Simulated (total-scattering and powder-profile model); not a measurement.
# A simulated diffractometer scan of Ti₂CuS₄

Ti₂CuS₄, cubic, space group Fd3̄m (No. 227), with a = 10.006 Å. The scan is simulated, not measured: kinematic lines for Cu Kα₁ and Kα₂ radiation, an instrument's peak width, crystallites of 60 nm and a microstrain of 0.05 %, a background and counting noise; each point is the mean of four steps.

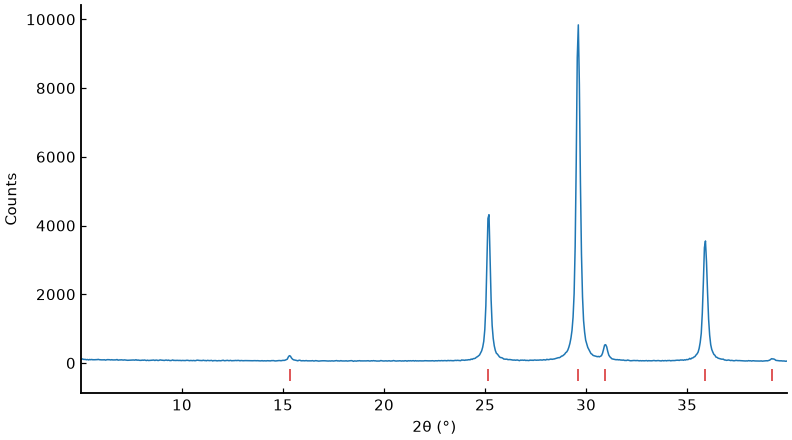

The ticks mark the lines that reach 0.4 % of the strongest; all four that reach 3 % of the strongest form maxima of their own. The highest peak, at 29.60°, is (311) with d = 3.017 Å. Kα₂ sets a second peak of half the height beside each line, 0.09° higher for (400) at 35.9°, where a line is 0.20° wide, so that the two merge.
